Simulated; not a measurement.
# How the atoms sit in Rh₂Si

Rh₂Si, orthorhombic, space group Pnma (No. 62), a = 5.361 Å, b = 3.922 Å and c = 7.394 Å. This is the relaxed structure, by PBEsol.

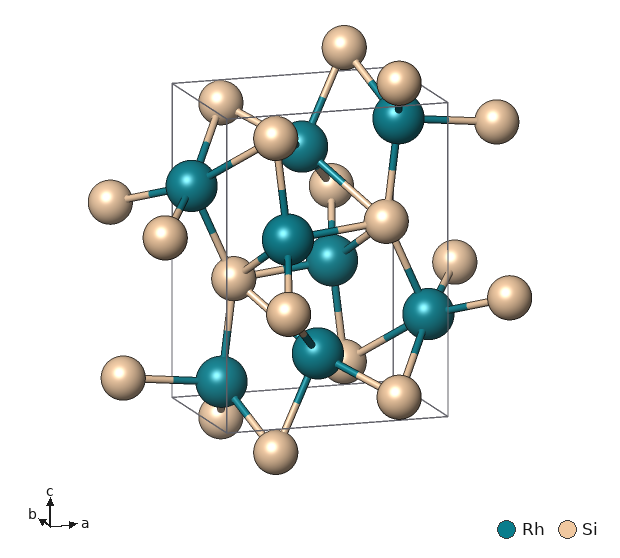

Thin lines mark the conventional cell. Atoms beyond the cell are drawn where they complete the neighbours of those inside.

Of the 8 Rh atoms in the cell, 4 have five Si neighbours, three at 2.46–2.48 Å and two at 2.79 Å, at the corners of a distorted square pyramid. The other 4 have four Si neighbours, 2.40–2.44 Å away. Each Si is bound to nine Rh. Taken together, the bonds run through the whole crystal in three dimensions.

The conventional cell holds 4 formula units in 155.4 Å³, which makes a density of 9.99 g/cm³. The run says nothing on whether this crystal structure is the stable one.

The run (cell relaxation, PBEsol, SiRh2, 12 atoms, k-mesh 7×10×6, cutoff 420 eV) took 5.6 min on 4 threads of Arm Neoverse N1, shared host.
